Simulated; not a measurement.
# Relaxation around Ca on the Ga site in Ga₂O₃

Ca on the Ga site in Ga₂O₃, a crystal with space group C2/m: charge state −1, in a supercell of 120 atoms. The atoms were relaxed with r²SCAN.

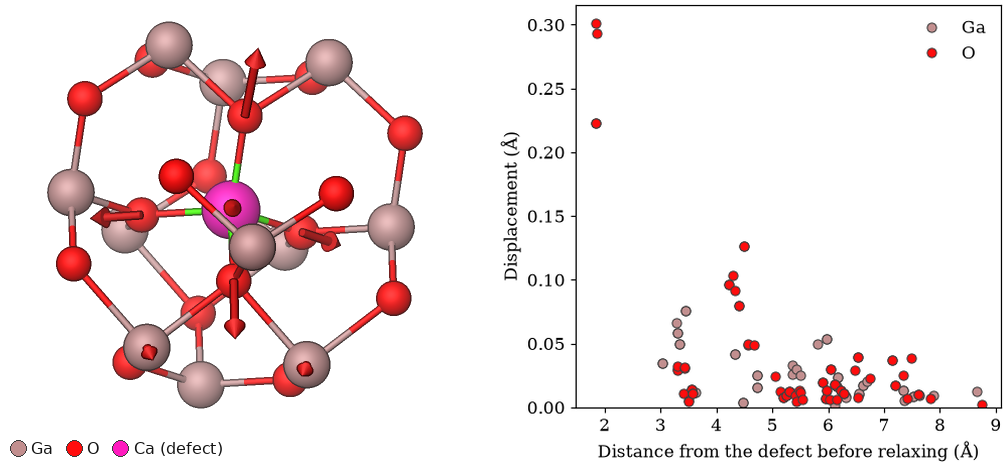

Left: the surroundings of the defect before relaxing, with arrows 5 times as long as the displacements. Right: how far each other atom moves.

The nearest neighbours of the Ca atom are four O. Their distance from it grows from 1.84 to 2.10 Å on average. The largest displacement of another atom is 0.30 Å; beyond 4.6 Å, half the shortest distance between a defect and its periodic image, no atom moves by more than 0.06 Å.

Run time: 20 s on 1 × NVIDIA H100 80GB HBM3 with 6 threads of AMD EPYC 7R13 (Zen 3), shared host (relaxation of atoms, r2SCAN, CaGa47O72, 120 atoms, charge -1, k-mesh 1×1×1, cutoff 500 eV).
